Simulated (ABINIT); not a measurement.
**Single-point calculation of MoSi2**

- system: MoSi2 (P1, 3 atoms in the cell)
- method: Kohn-Sham DFT of a periodic cell, PBEsol, PseudoDojo NC SR PBEsol v0.4.1 standard, no spin polarisation (ABINIT 10.8.3)

The structure derives from an entry of the Crystallography Open Database.

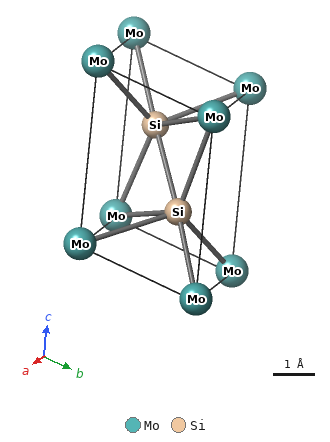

Fig. 1: The structure as given in the input (ball-and-stick view of the reduced cell, seen slightly off an axis). An atom can appear more than once, as a periodic image. Near neighbours in the periodic cell (some may lie outside the picture): Mo has 10 Si at 2.55 to 2.70 Å; Si has 5 Mo at 2.55 to 2.70 Å and 5 Si at 2.56 to 2.68 Å.

### The input
```
pp_dirpath "./"
pseudos "Mo.upf, Si.upf"

acell 3*1.0 Angstrom
rprim
    -1.6000000000     1.6000000000     3.9305000000
     1.6000000000    -1.6000000000     3.9305000000
     1.6000000000     1.6000000000    -3.9305000000
ntypat 2
znucl 42 14
natom 3
typat 1 2 2
xred
     0.0176620000     0.0018630000     0.0066410000
     0.6778390000     0.6943160000     0.0250040000
     0.3319990000     0.3458110000     0.0115010000
chkprim 0
chksymtnons 0
tolsym 1.0e-6

ecut 40.0

kptopt 1
ngkpt 12 12 12
nshiftk 1
shiftk 0.0 0.0 0.0

ixc -116133

nband 15
occopt 3
tsmear 0.05 eV

nstep 100
tolvrs 1.0e-10

iomode 3
prtwf 0
prtden 0
prteig 0
prtebands 0
enunit 2
```

Machine: 1 thread of Intel Xeon (Granite Rapids), 64 GiB of memory available, shared host.

Launched with:
```bash
abinit run.abi > log 2>&1
```

### The program's output
```
.Version 10.8.3 of ABINIT
 Symmetries : space group P1 (#  1); Bravais aP (primitive triclinic)
================================================================================
 Values of the parameters that define the memory need of the present run
     intxc =       0    ionmov =       0      iscf =       7    lmnmax =       6
     lnmax =       6     mgfft =      50  mpssoang =       3    mqgrid =    3001
     natom =       3  nloc_mem =       1    nspden =       1   nspinor =       1
    nsppol =       1      nsym =       1    n1xccc =    2501    ntypat =       2
    occopt =       3   xclevel =       2
       mpw =        3306          nfft =      125000          nkpt =         868
================================================================================
================================================================================

--------------------------------------------------------------------------------
------------- Echo of variables that govern the present computation ------------
--------------------------------------------------------------------------------
 -outvars: echo values of preprocessed input variables --------
            acell      1.8897261259E+00  1.8897261259E+00  1.8897261259E+00 Bohr
              amu      9.59400000E+01  2.80855000E+01
          chkprim           0
      chksymtnons           0
             ecut      4.00000000E+01 Hartree
           enunit           2
                       outvar_i_n : Printing only first  50 k-points.
              ixc     -116133
                       outvar_i_n : Printing only first  50 k-points.
         kptrlatt       12    0    0      0   12    0      0    0   12
          kptrlen      7.25654832E+01
            natom           3
            nband          15
            ngfft          50      50      50
             nkpt         868
            nstep         100
             nsym           1
           ntypat           2
                       prtocc : prtvol=0, do not print more k-points.
           occopt           3
           prtden           0
        prtebands           0
           prteig           0
            prtwf           0
            rprim     -1.6000000000E+00  1.6000000000E+00  3.9305000000E+00
                       1.6000000000E+00 -1.6000000000E+00  3.9305000000E+00
                       1.6000000000E+00  1.6000000000E+00 -3.9305000000E+00
          spgroup           1
           tolsym      1.00000000E-06
           tolvrs      1.00000000E-10
           tsmear      1.83746611E-03 Hartree
            typat      1  2  2
                       outvars : Printing only first  50 k-points.
           xangst     -1.4652800000E-02  3.5904000000E-02  5.0640562000E-02
                       6.6369600000E-02  1.3643200000E-02  5.2949770055E+00
                       4.0500800000E-02 -3.6976000000E-03  2.6189275245E+00
            xcart     -2.7689778978E-02  6.7848726825E-02  9.5696793042E-02
                       1.2542036709E-01  2.5781911481E-02  1.0006056383E+01
                       7.6535419880E-02 -6.9874513232E-03  4.9490557649E+00
             xred      1.7662000000E-02  1.8630000000E-03  6.6410000000E-03
                       6.7783900000E-01  6.9431600000E-01  2.5004000000E-02
                       3.3199900000E-01  3.4581100000E-01  1.1501000000E-02
            znucl       42.00000   14.00000

================================================================================

 chkinp: Checking input parameters for consistency.

================================================================================
== DATASET  1 ==================================================================

--- !DatasetInfo
iteration_state: {dtset: 1, }
dimensions: {natom: 3, nkpt: 868, mband: 15, nsppol: 1, nspinor: 1, nspden: 1, mpw: 3306, }
cutoff_energies: {ecut:  40.0, pawecutdg:  -1.0, }
electrons: {nelect:   2.20000000E+01, charge:   0.00000000E+00, occopt:   3.00000000E+00, tsmear:   1.83746611E-03, }
meta: {optdriver: 0, ionmov: 0, optcell: 0, iscf: 7, paral_kgb: 0, }
...

 Real(R)+Recip(G) space primitive vectors, cartesian coordinates (Bohr,Bohr^-1):
 R(1)= -3.0235618  3.0235618  7.4275685  G(1)=  0.0000000  0.1653679  0.0673168
 R(2)=  3.0235618 -3.0235618  7.4275685  G(2)=  0.1653679  0.0000000  0.0673168
 R(3)=  3.0235618  3.0235618 -7.4275685  G(3)=  0.1653679  0.1653679  0.0000000
 Unit cell volume ucvol=  2.7160913E+02 bohr^3
 Angles (23,13,12)=  1.38683989E+02  1.38683989E+02  5.98570360E+01 degrees

 getcut: wavevector=  0.0000  0.0000  0.0000  ngfft=  50  50  50
         ecut(hartree)=     40.000   => boxcut(ratio)=   2.04957

--- Pseudopotential description ------------------------------------------------
- pspini: atom type   1  psp file is ./Mo.upf
12 -116133 2 -1 1640                          pspcod,pspxc,lmax,lloc,mmax
     nproj     2     2     2

- pspini: atom type   2  psp file is ./Si.upf
12 -116133 2 -1 1510                          pspcod,pspxc,lmax,lloc,mmax
     nproj     2     2     2

   6.96943745E+02                                ecore*ucvol(ha*bohr**3)
--------------------------------------------------------------------------------

================================================================================

--- !BeginCycle
iteration_state: {dtset: 1, }
solver: {iscf: 7, nstep: 100, nline: 4, wfoptalg: 0, }
tolerances: {tolvrs: 1.00E-10, }
...

     iter   Etot(hartree)      deltaE(h)  residm     vres2
 ETOT  1  -78.640127712047    -7.864E+01 1.204E-01 1.362E+03
 ETOT  2  -78.427646372725     2.125E-01 1.085E-01 4.767E+03
 ETOT  3  -78.802258260650    -3.746E-01 8.632E-02 1.186E+01
 ETOT  4  -78.803465009722    -1.207E-03 1.973E-02 4.920E-01
 ETOT  5  -78.803501622903    -3.661E-05 4.455E-03 7.695E-02
 ETOT  6  -78.803507507364    -5.884E-06 7.089E-03 2.020E-03
 ETOT  7  -78.803507677094    -1.697E-07 2.728E-03 1.183E-06
 ETOT  8  -78.803507677302    -2.079E-10 4.686E-03 1.163E-06
 ETOT  9  -78.803507677397    -9.551E-11 1.470E-03 2.526E-08
 ETOT 10  -78.803507677401    -3.169E-12 1.578E-03 6.390E-10
 ETOT 11  -78.803507677400     1.023E-12 9.501E-04 9.969E-12

 At SCF step   11       vres2   =  9.97E-12 < tolvrs=  1.00E-10 =>converged.

 Cartesian components of stress tensor (hartree/bohr^3)
  sigma(1 1)=  7.05449804E-05  sigma(3 2)= -2.41462116E-06
  sigma(2 2)=  6.42269360E-05  sigma(3 1)=  8.12546145E-06
  sigma(3 3)=  1.14072618E-04  sigma(2 1)=  1.03512689E-05

--- !ResultsGS
iteration_state: {dtset: 1, }
comment   : Summary of ground state results
lattice_vectors:
- [ -3.0235618,   3.0235618,   7.4275685, ]
- [  3.0235618,  -3.0235618,   7.4275685, ]
- [  3.0235618,   3.0235618,  -7.4275685, ]
lattice_lengths: [   8.57045,    8.57045,    8.57045, ]
lattice_angles: [138.684, 138.684,  59.857, ] # degrees, (23, 13, 12)
lattice_volume:   2.7160913E+02
convergence: {deltae:  1.023E-12, res2:  9.969E-12, residm:  9.501E-04, diffor: null, }
etotal    :  -7.88035077E+01
entropy   :   0.00000000E+00
fermie    :   4.72241183E-01
cartesian_stress_tensor: # hartree/bohr^3
- [  7.05449804E-05,   1.03512689E-05,   8.12546145E-06, ]
- [  1.03512689E-05,   6.42269360E-05,  -2.41462116E-06, ]
- [  8.12546145E-06,  -2.41462116E-06,   1.14072618E-04, ]
pressure_GPa:  -2.4404E+00
xred      :
- [  1.7662E-02,   1.8630E-03,   6.6410E-03, Mo]
- [  6.7784E-01,   6.9432E-01,   2.5004E-02, Si]
- [  3.3200E-01,   3.4581E-01,   1.1501E-02, Si]
cartesian_forces: # hartree/bohr
- [  1.18558686E-02,  -5.26999688E-03,  -6.65601192E-03, ]
- [ -9.38494026E-03,   8.61884967E-04,  -1.11886896E-02, ]
- [ -2.47092830E-03,   4.40811191E-03,   1.78447015E-02, ]
force_length_stats: {min:   1.45820774E-02, max:   1.85464366E-02, mean:   1.59191609E-02, }
...

 Integrated electronic density in atomic spheres:
 ------------------------------------------------
 Atom  Sphere_radius  Integrated_density
    1        2.00000         10.60455834
    2        2.00000          1.78661400
    3        2.00000          1.77680794
================================================================================

 ----iterations are completed or convergence reached----

 Mean square residual over all n,k,spin=   92.787E-08; max=  95.005E-05
 reduced coordinates (array xred) for    3 atoms
       0.017662000000      0.001863000000      0.006641000000
       0.677839000000      0.694316000000      0.025004000000
       0.331999000000      0.345811000000      0.011501000000
 rms dE/dt=  9.7826E-02; max dE/dt=  1.2669E-01; dE/dt below (all hartree)
    1       0.101219125887     -0.002343087362     -0.069350807536
    2       0.052122878098      0.114086708601     -0.057334807200
    3      -0.153341918108     -0.111743499835      0.126685516327

 cartesian coordinates (angstrom) at end:
    1     -0.01465280000000     0.03590400000000     0.05064056200000
    2      0.06636960000000     0.01364320000000     5.29497700550000
    3      0.04050080000000    -0.00369760000000     2.61892752450000

 cartesian forces (hartree/bohr) at end:
    1      0.01185586855356    -0.00526999688137    -0.00665601191875
    2     -0.00938494025628     0.00086188496669    -0.01118868959324
    3     -0.00247092829727     0.00440811191468     0.01784470151199
 frms,max,avg= 9.2533118E-03 1.7844702E-02  -1.268E-09  6.908E-10 -4.651E-09 h/b

 cartesian forces (eV/Angstrom) at end:
    1      0.60965327316496    -0.27099413541748    -0.34226589424117
    2     -0.48259303144719     0.04431990694389    -0.57534555162554
    3     -0.12706024171776     0.22667422847360     0.91761144586672
 frms,max,avg= 4.7582442E-01 9.1761145E-01  -6.518E-08  3.552E-08 -2.392E-07 e/A
 length scales=  1.889726125908  1.889726125908  1.889726125908 bohr
              =  1.000000000000  1.000000000000  1.000000000000 angstroms
 Fermi (or HOMO) energy (hartree) =   0.47224   Average Vxc (hartree)=  -0.45756
 Eigenvalues (hartree) for nkpt= 868  k points:
 kpt#   1, nband= 15, wtk=  0.00058, kpt=  0.0000  0.0000  0.0000 (reduced coord)
  -1.75790   -0.81018   -0.80523   -0.80512   -0.02497    0.24152    0.34365    0.36104
   0.37089    0.37181    0.48852    0.57745    0.57970    0.61204    0.61343
      occupation numbers for kpt#   1
   2.00000    2.00000    2.00000    2.00000    2.00000    2.00000    2.00000    2.00000
   2.00000    2.00000    0.00028    0.00000    0.00000    0.00000    0.00000
 prteigrs : prtvol=0 or 1, do not print more k-points.

 Fermi (or HOMO) energy (eV) =  12.85034   Average Vxc (eV)= -12.45080
 Eigenvalues (   eV  ) for nkpt= 868  k points:
 kpt#   1, nband= 15, wtk=  0.00058, kpt=  0.0000  0.0000  0.0000 (reduced coord)
 -47.83490  -22.04609  -21.91141  -21.90836   -0.67957    6.57201    9.35133    9.82431
  10.09256   10.11749   13.29337   15.71314   15.77443   16.65441   16.69217
 prteigrs : prtvol=0 or 1, do not print more k-points.

--- !EnergyTerms
iteration_state     : {dtset: 1, }
comment             : Components of total free energy in Hartree
kinetic             :  2.56705475300183E+01
hartree             :  1.49500449542571E+01
xc                  : -1.35158911403426E+01
Ewald energy        : -6.27990698087848E+01
psp_core            :  2.56598058105352E+00
local_psp           : -5.53918361349006E+01
non_local_psp       :  9.71679956128188E+00
internal            : -7.88034244574172E+01
'-kT*entropy'       : -8.32199823942700E-05
total_energy        : -7.88035076773996E+01
total_energy_eV     : -2.14435268494785E+03
band_energy         : -4.25486498237929E+00
...

 Cartesian components of stress tensor (hartree/bohr^3)
  sigma(1 1)=  7.05449804E-05  sigma(3 2)= -2.41462116E-06
  sigma(2 2)=  6.42269360E-05  sigma(3 1)=  8.12546145E-06
  sigma(3 3)=  1.14072618E-04  sigma(2 1)=  1.03512689E-05

-Cartesian components of stress tensor (GPa)         [Pressure= -2.4404E+00 GPa]
- sigma(1 1)=  2.07550498E+00  sigma(3 2)= -7.10406073E-02
- sigma(2 2)=  1.88962170E+00  sigma(3 1)=  2.39059329E-01
- sigma(3 3)=  3.35613228E+00  sigma(2 1)=  3.04544846E-01

== END DATASET(S) ==============================================================
================================================================================

 -outvars: echo values of variables after computation  --------
            acell      1.8897261259E+00  1.8897261259E+00  1.8897261259E+00 Bohr
           etotal     -7.8803507677E+01
            fcart      1.1855868554E-02 -5.2699968814E-03 -6.6560119187E-03
                      -9.3849402563E-03  8.6188496669E-04 -1.1188689593E-02
                      -2.4709282973E-03  4.4081119147E-03  1.7844701512E-02
            rprim     -1.6000000000E+00  1.6000000000E+00  3.9305000000E+00
                       1.6000000000E+00 -1.6000000000E+00  3.9305000000E+00
                       1.6000000000E+00  1.6000000000E+00 -3.9305000000E+00
           strten      7.0544980431E-05  6.4226936042E-05  1.1407261774E-04
                      -2.4146211644E-06  8.1254614523E-06  1.0351268937E-05
           xangst     -1.4652800000E-02  3.5904000000E-02  5.0640562000E-02
                       6.6369600000E-02  1.3643200000E-02  5.2949770055E+00
                       4.0500800000E-02 -3.6976000000E-03  2.6189275245E+00
             xred      1.7662000000E-02  1.8630000000E-03  6.6410000000E-03
                       6.7783900000E-01  6.9431600000E-01  2.5004000000E-02
                       3.3199900000E-01  3.4581100000E-01  1.1501000000E-02
 Calculation completed.
```

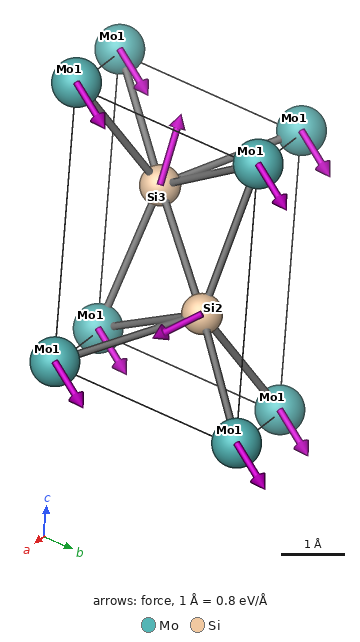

Fig. 2: Forces on the atoms as pink arrows (ball-and-stick view of the reduced cell, seen slightly off an axis; atoms are numbered from 1 in the order of the input). The largest act on Si3 (0.95 eV/Å); Si2 (0.75 eV/Å); Mo1 (0.75 eV/Å). The geometry is not a stationary point of this energy.

### Key numbers

| quantity | value |
| --- | --- |
| outcome | converged |
| space group (tolerance 0.01 Å) | P1 (1) |
| electrons treated | 22 |
| free energy | −2144.3527 eV |
| Fermi energy | 12.850 eV |
| gap on the k-point mesh | none (metallic) |
| pressure | −2.44 GPa |
| largest force (length of the vector) | 0.954 eV/Å |
| wall time | 25 min |
| peak memory | 0.75 GiB |
